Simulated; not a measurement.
**Run report: Ta6H, geometry relaxation (part 1 of 2)**

System: Ta6H (slab, 7 atoms in the cell).
Method: DFT PBE, scalar-relativistic, plane waves, PAW, PAW set soft_1, no spin polarisation.

The structure derives from an entry of the Crystallography Open Database. The input holds or restrains some coordinates. Forces given for the steps count only the free coordinates. Figures and captions count atoms from 1; the log counts them from 0 in places.

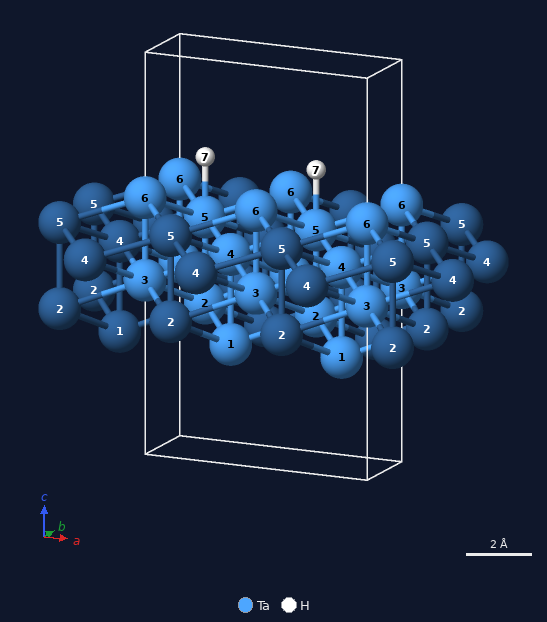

Fig. 1: The structure as given in the input (ball-and-stick view of the 2 × 1 repeat of the cell, with the vacuum cut short, seen slightly off an axis; neighbours outside the cell are drawn fainter; atoms are numbered from 1 in the order of the input). An atom can appear more than once, as a periodic image.

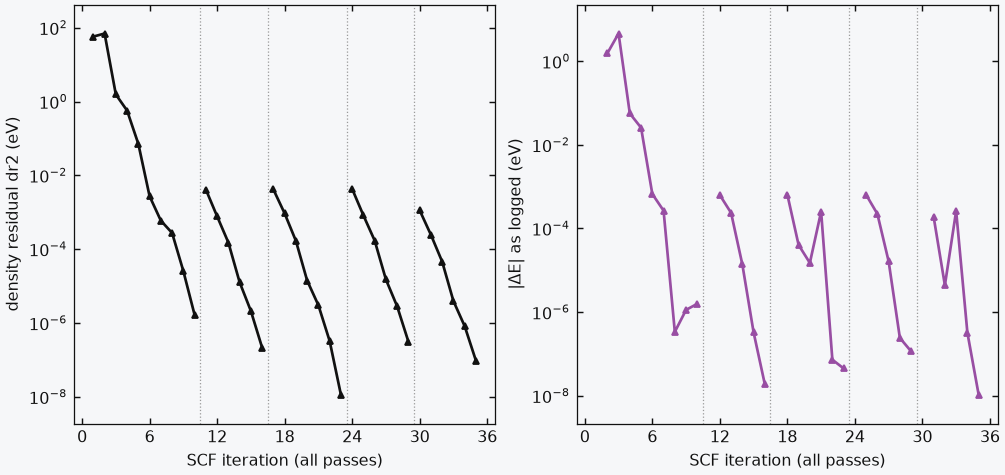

Fig. 2: Convergence of the self-consistent field: density residual dr2 and size of the energy change against the SCF iteration. The dotted lines part the SCF passes of the relaxation: geometry steps, rejected trials and re-solves on a re-selected basis. The 5 passes take 6 to 10 iterations each, 35 in all.

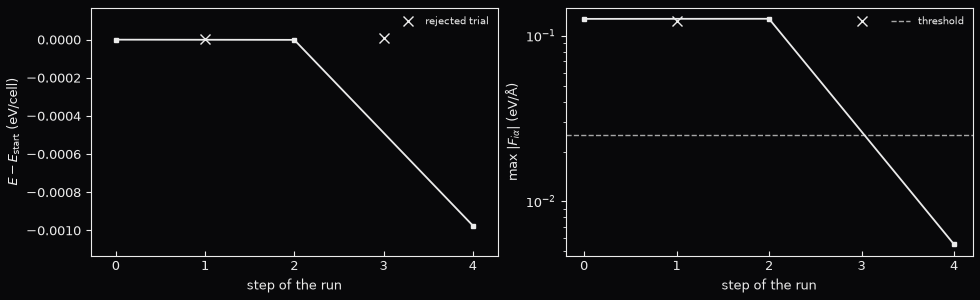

Fig. 3: Progress of the restrained relaxation, step by step (the first geometry is step 0 here and step 1 in the log). H7 moves most: 0.015 Å. Ta stays in place. The cell doesn't change. Among the contacts that change: Ta5–H7 1.871 → 1.886 Å. Over 4 geometry steps the energy falls by 1.0 meV per cell of the calculation. Largest force component: 0.13 eV/Å at the start, 0.0055 eV/Å at the end. The line search rejected the trial steps at points 1, 3 (counted from 0) and went back. (Atoms are counted from 1 in the order of the input.)

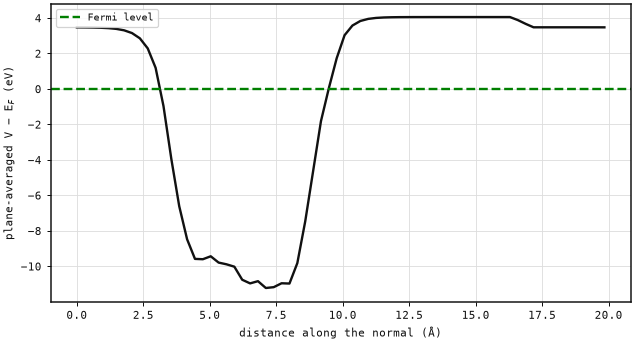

Fig. 4: Plane average of the electrostatic potential energy of an electron across the cell, from the Fermi level. The vacuum level lies 4.05 eV above the Fermi level on the upper side and 3.47 eV on the lower.

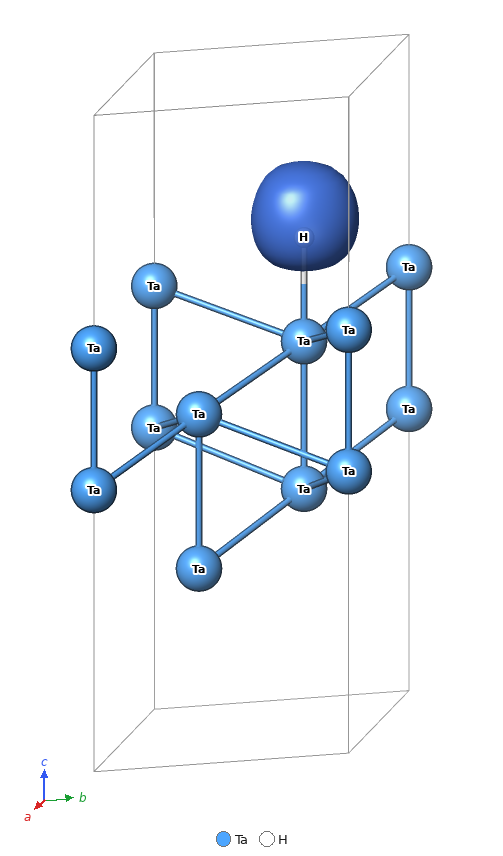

Fig. 5: Isosurface of the electron localisation function at 0.75 (blue), seen slightly off an axis. Core shells and regions of very low density are left out. Sticks mark near contacts. Profiles from the grid: Ta–H (1.89 Å): the ELF climbs to about 1 towards the hydrogen, as it does in any bond to H. Ta–Ta (2.57 Å): the ELF is about 0.40 at the midpoint; no localised pair between them. The fields are those of the smooth PAW valence density.

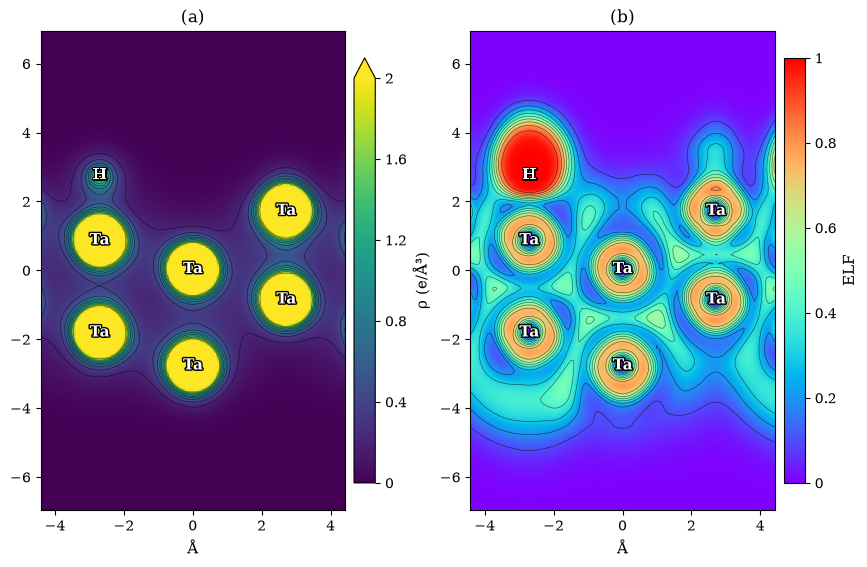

Fig. 6: (a) valence electron density; (b) ELF on the (110) plane of the calculation cell, a cut from vacuum to vacuum. The section cuts through Ta and H sites. Ta–H (1.89 Å): the density is about 0.87 e/Å³ at the midpoint, with its minimum of 0.54 e/Å³ about 1.2 Å from Ta; the ELF climbs to about 1 towards the hydrogen. Ta–Ta (2.57 Å): the density is about 0.53 e/Å³ at the midpoint; the ELF is about 0.40 at the midpoint (no shared electron pair). Ta–Ta (2.68 Å): ρ is about 0.4 e/Å³ halfway; the ELF is about 0.30 at the midpoint (no shared electron pair). Ta–Ta (2.80 Å): the density is about 0.36 e/Å³ at the midpoint; the ELF is about 0.35 at the midpoint; no localised pair between them. Ta–Ta (2.85 Å): the density is about 0.31 e/Å³ at the midpoint; the ELF is about 0.30 at the midpoint; no localised pair between them. The density dies away to nearly zero in the vacuum. The strong features right at Ta lie inside the PAW spheres (semicore, d or f shells) and say nothing about bonding.

The input that produced these results follows, with the program's output.

**Input file**
```yaml
crystal:
  lattice:
    - [4.6937283341, 0.0, 0.0]
    - [-2.346864167, 4.0648879758, 0.0]
    - [0.0, 0.0, 19.9881921123]
  atoms:
    - { symbol: Ta, position: [0.6666666667, 0.3333333333, 0.2001181486] }
    - { symbol: Ta, position: [0.3333333333, 0.6666666667, 0.2480516124] }
    - { symbol: Ta, position: [0.0, 0.0, 0.2959850763] }
    - { symbol: Ta, position: [0.6666666667, 0.3333333333, 0.3401842451] }
    - { symbol: Ta, position: [0.3333333333, 0.6666666667, 0.3819724402] }
    - { symbol: Ta, position: [0.0, 0.0, 0.4246603227] }
    - { symbol: H, position: [0.3333333333, 0.6666666667, 0.4755718223] }
basis:
  ecutwfc: 420
kpoints:
  mp_grid: { grid: [6, 6, 1] }
hamiltonian:
  xc: pbe
  pseudopotentials: { kind: paw, paw: { folder: soft_1 } }
scf:
  occupations: { method: gaussian, width: 0.1 }
output:
  forces: true
  eigenvalues: true
  write_density: true
  write_potential: true
  elf: true
  volumetric_format: npy
relax:
  adjacent_minimum: "off"
  f_tol: 0.025
  max_steps: 16
  constraints: [{ sites: [0, 1, 2, 3, 4, 5] }, { sites: [6], fix: xy }]
efield:
  axis: 3
  dipole_correction: true
  ramp_width: 0.04
```

Launched with:
```bash
dft run input.yaml --threads 1 --pin off --max-ram 3072MiB --backend cpu --events-out ev --progress --plain --runs-dir out
```

**The program's output**
```
Engine: dft, aarch64-unknown-linux-gnu
Pseudopotentials: kind: paw
Pseudopotential: Ta, paw, valence charge 13, recommended cutoff 420 eV (normal), [file]
Pseudopotential: H, paw, valence charge 1, recommended cutoff 420 eV (normal), [file]
Functional definition: PBE
  parameter kappa = 0.804
  parameter beta = 0.06672455060314922
  exchange = pbe_x(kappa = kappa, mu = beta*pi^2/3)
  correlation = pbe_c(beta = beta)
Crystal: 7 atoms, lattice volume = 381.364 Å³
Basis set: ecut = 420 eV, 7417 PW (Γ), exchange–correlation on 64×64×270 points (8 copies of the dense FFT grid, shifted against one another)
Bands: 48, of which v1, the nominal top of the filled ones, is band 40 counted from 1 (39 counted from 0)
Symmetry: 6 space group operations
Space group: P3m1 (ITA 156), of the structure as read, at distance tolerance 7.3e-5 Å
k-points: 7 of 36 (time reversal used)
Non-local potential: Ta, projectors of the file, l = 0: 3, l = 1: 2, l = 2: 2, l = 3: 1
Non-local potential: H, projectors of the file, l = 0: 2, l = 1: 1
PAW form: soft (Blöchl's): semilocal exchange-correlation on the pseudo side does not see the compensation charge
PAW one-centre angular grid: Ta, 590 points (default); XC on 64 Gauss nodes
PAW one-centre angular grid: H, 110 points (default); XC on 64 Gauss nodes
Initial density: superposition of atomic densities (neutral atoms: chi_scale 0, normalization atom)
Initial wavefunctions: pseudopotential atomic-orbital guess
Functional: x = pbe(κ = 0.804, μ = 0.2195149727645171), c = pbe(β = 0.06672455060314922)
SCF iter   1: F=—  HF=-59614.951912 eV  |F-HF|=—  |Δ(HF+E_count)|=         —  Δρ=4.30e-2  dr2=5.74e1  ethr=3.10e-3  p=-0.000 e·Å  D=-1.07e-6 V/Å  ΔV_dip=0.00 eV  dr2_dipole=5.51e0  V_vac-E_F(+/−)=7.08/7.08 eV  ⟨swp⟩=9.6  Hψ=1713  notcnv=0
efield: sawtooth ramp at fractional position 0.8178 (placed from the atoms, in the widest stretch of the axis that holds none; the zero of the levels goes with the place), width 0.0400; the density the first Hamiltonian is built on has a dipole p = -0.000 e·Å; the dipole correction subtracts the counter field D = -1.07e-6 V/Å, which shifts the + side's vacuum level by +0.00 eV against the − side's; the planar-averaged density in the ramp window peaks in size at 2.8e-6 e/Å³
preconditioner: auto → LDOS  [metal: Δε(μ)=0.084 eV  Ē_g=4.302 eV  σ=0.100 eV  W_gap=0.45  n_scr=66 (ndim 8)  ℏωp=10.6 eV  f_vac=0.575  D(μ)=7.09/eV (n_scr^D=52)  β→1.0]
SCF iter   2: F=—  HF=-59613.412540 eV  |F-HF|=—  |Δ(HF+E_count)|=    1.54e0  Δρ=5.38e-2  dr2=6.95e1  ethr=3.10e-3  p=-0.087 e·Å  D=-4.10e-2 V/Å  ΔV_dip=0.82 eV  dr2_dipole=1.96e0  V_vac-E_F(+/−)=2.64/1.82 eV  ⟨swp⟩=7.7  Hψ=1104  notcnv=0  defer=14
SCF iter   3: F=—  HF=-59608.809220 eV  |F-HF|=—  |Δ(HF+E_count)|=    4.60e0  Δρ=1.24e-2  dr2=1.55e0  ethr=3.10e-3  p=-0.030 e·Å  D=-1.43e-2 V/Å  ΔV_dip=0.29 eV  dr2_dipole=1.45e-1  V_vac-E_F(+/−)=4.55/4.26 eV  ⟨swp⟩=5.3  Hψ=821  notcnv=0  defer=13
SCF iter   4: F=—  HF=-59608.752782 eV  |F-HF|=—  |Δ(HF+E_count)|=   5.64e-2  Δρ=5.27e-3  dr2=5.67e-1  ethr=1.96e-3  p=-0.036 e·Å  D=-1.70e-2 V/Å  ΔV_dip=0.34 eV  dr2_dipole=5.49e-2  V_vac-E_F(+/−)=4.39/4.05 eV  ⟨swp⟩=2.9  Hψ=418  notcnv=0  defer=12
SCF iter   5: F=—  HF=-59608.727076 eV  |F-HF|=—  |Δ(HF+E_count)|=   2.57e-2  Δρ=2.05e-3  dr2=7.09e-2  ethr=7.18e-4  p=-0.067 e·Å  D=-3.19e-2 V/Å  ΔV_dip=0.64 eV  dr2_dipole=1.55e-2  V_vac-E_F(+/−)=4.01/3.37 eV  ⟨swp⟩=3.7  Hψ=529  notcnv=0  defer=13
SCF iter   6: F=—  HF=-59608.726408 eV  |F-HF|=—  |Δ(HF+E_count)|=   6.68e-4  Δρ=6.94e-4  dr2=2.71e-3  ethr=8.98e-5  p=-0.058 e·Å  D=-2.77e-2 V/Å  ΔV_dip=0.55 eV  dr2_dipole=3.00e-5  V_vac-E_F(+/−)=4.04/3.49 eV  ⟨swp⟩=2.1  Hψ=414  notcnv=0  defer=12
SCF iter   7: F=—  HF=-59608.726675 eV  |F-HF|=—  |Δ(HF+E_count)|=   2.67e-4  Δρ=2.66e-4  dr2=5.91e-4  ethr=3.43e-6  p=-0.059 e·Å  D=-2.79e-2 V/Å  ΔV_dip=0.56 eV  dr2_dipole=2.77e-5  V_vac-E_F(+/−)=4.03/3.48 eV  ⟨swp⟩=2.6  Hψ=555  notcnv=0  defer=12
SCF iter   8: F=—  HF=-59608.726675 eV  |F-HF|=—  |Δ(HF+E_count)|=   3.37e-7  Δρ=1.25e-4  dr2=2.74e-4  ethr=7.49e-7  p=-0.059 e·Å  D=-2.78e-2 V/Å  ΔV_dip=0.56 eV  dr2_dipole=6.08e-5  V_vac-E_F(+/−)=4.03/3.47 eV  ⟨swp⟩=2.0  Hψ=423  notcnv=0  defer=12
SCF iter   9: F=—  HF=-59608.726676 eV  |F-HF|=—  |Δ(HF+E_count)|=   1.13e-6  Δρ=4.11e-5  dr2=2.54e-5  ethr=3.46e-7  p=-0.059 e·Å  D=-2.79e-2 V/Å  ΔV_dip=0.56 eV  dr2_dipole=3.93e-6  V_vac-E_F(+/−)=4.03/3.47 eV  ⟨swp⟩=1.7  Hψ=350  notcnv=0  defer=12
SCF iter  10: F=-59608.726677 eV  HF=-59608.726678 eV  |F-HF|=7.21e-7  |Δ(HF+E_count)|=   1.58e-6  Δρ=1.19e-5  dr2=1.65e-6  ethr=1.98e-8  p=-0.059 e·Å  D=-2.79e-2 V/Å  ΔV_dip=0.56 eV  dr2_dipole=2.71e-7  V_vac-E_F(+/−)=4.03/3.47 eV  ⟨swp⟩=29.3  Hψ=3749  notcnv=0
SCF 1 converged in 10 iterations: F = -59608.726677 eV  dr2 = 1.65e-6
  Residual-converged pass: ⟨swp⟩=1.0  Hψ=364  notcnv=0  max |occ|·‖R‖ = 6.9e-9 eV (tolerance 1.0e-8 eV)  dr2=1.65e-6  dr2_onsite=8.65e-9  max |Δocc| = 7.6e-10
  greatest PAW one-centre occupation: 0.999 electrons in one spin orbital (limit 2), on the Ta atom at site 3 (counted from 0), in its partial waves of l = 0
relax step   1: F+E_penalty+E_count = -59608.72667681 eV  Δ(F+E_penalty+E_count) = +0.000e0 eV  max|allowed force component| = 1.266e-1 eV/Å  Δτ_max = 0.0000 Å  (10 SCF iters, dr2 threshold 1.56e-5 eV, accepted)
Initial density: handed on by an earlier stage of this run
Initial wavefunctions: those handed on with the density
iter 1 solved again at ethr=5.47e-6 eV; its pass at ethr=3.10e-3 eV (dr2=4.32e-3 eV) is discarded
SCF iter   1: F=—  HF=-59608.727077 eV  |F-HF|=—  |Δ(HF+E_count)|=         —  Δρ=7.63e-4  dr2=4.12e-3  ethr=5.47e-6  p=-0.059 e·Å  D=-2.79e-2 V/Å  ΔV_dip=0.56 eV  dr2_dipole=1.39e-4  V_vac-E_F(+/−)=4.03/3.47 eV  ⟨swp⟩=2.0  Hψ=920  notcnv=0  defer=2
efield: sawtooth ramp at fractional position 0.8178 (handed on by an earlier solve), width 0.0400; the density the first Hamiltonian is built on has a dipole p = -0.059 e·Å; the dipole correction subtracts the counter field D = -2.79e-2 V/Å, which shifts the + side's vacuum level by +0.56 eV against the − side's; the planar-averaged density in the ramp window peaks in size at 2.5e-6 e/Å³
preconditioner: auto → LDOS  [metal: Δε(μ)=0.024 eV  Ē_g=3.485 eV  σ=0.100 eV  W_gap=0.14  n_scr=66 (ndim 8)  ℏωp=10.6 eV  f_vac=0.589  D(μ)=9.77/eV (n_scr^D=66)  β→1.0]
SCF iter   2: F=—  HF=-59608.726449 eV  |F-HF|=—  |Δ(HF+E_count)|=   6.29e-4  Δρ=3.05e-4  dr2=7.75e-4  ethr=5.22e-6  p=-0.063 e·Å  D=-2.98e-2 V/Å  ΔV_dip=0.60 eV  dr2_dipole=7.93e-5  V_vac-E_F(+/−)=4.07/3.47 eV  ⟨swp⟩=2.0  Hψ=444  notcnv=0  defer=2
SCF iter   3: F=—  HF=-59608.726685 eV  |F-HF|=—  |Δ(HF+E_count)|=   2.36e-4  Δρ=1.07e-4  dr2=1.51e-4  ethr=9.81e-7  p=-0.063 e·Å  D=-2.97e-2 V/Å  ΔV_dip=0.59 eV  dr2_dipole=1.33e-5  V_vac-E_F(+/−)=4.06/3.47 eV  ⟨swp⟩=2.1  Hψ=466  notcnv=0  defer=2
SCF iter   4: F=—  HF=-59608.726671 eV  |F-HF|=—  |Δ(HF+E_count)|=   1.38e-5  Δρ=2.84e-5  dr2=1.27e-5  ethr=1.91e-7  p=-0.063 e·Å  D=-2.98e-2 V/Å  ΔV_dip=0.60 eV  dr2_dipole=1.06e-6  V_vac-E_F(+/−)=4.07/3.47 eV  ⟨swp⟩=2.0  Hψ=436  notcnv=0  defer=2
SCF iter   5: F=—  HF=-59608.726672 eV  |F-HF|=—  |Δ(HF+E_count)|=   3.28e-7  Δρ=1.51e-5  dr2=2.11e-6  ethr=1.61e-8  p=-0.063 e·Å  D=-2.99e-2 V/Å  ΔV_dip=0.60 eV  dr2_dipole=1.07e-7  V_vac-E_F(+/−)=4.07/3.47 eV  ⟨swp⟩=2.0  Hψ=434  notcnv=0  defer=2
SCF iter   6: F=-59608.726672 eV  HF=-59608.726672 eV  |F-HF|=1.14e-7  |Δ(HF+E_count)|=   1.87e-8  Δρ=3.82e-6  dr2=2.14e-7  ethr=1.27e-9  p=-0.063 e·Å  D=-2.99e-2 V/Å  ΔV_dip=0.60 eV  dr2_dipole=1.03e-8  V_vac-E_F(+/−)=4.07/3.47 eV  ⟨swp⟩=19.1  Hψ=2993  notcnv=0
SCF 2 converged in 6 iterations: F = -59608.726672 eV  dr2 = 2.14e-7
relax step   2: F+E_penalty+E_count = -59608.72667167 eV  Δ(F+E_penalty+E_count) = +5.143e-6 eV  max|allowed force component| = 1.221e-1 eV/Å  Δτ_max = 0.0314 Å  (6 SCF iters, dr2 threshold 1.00e-6 eV, rejected (line search))
```

Run time: the PBE relaxation behind this (7 atoms in its input) needed 59 s of wall time on one thread of Arm Neoverse V2, with a peak memory of 0.5 GiB. The host was shared with other jobs. The program was a development build.
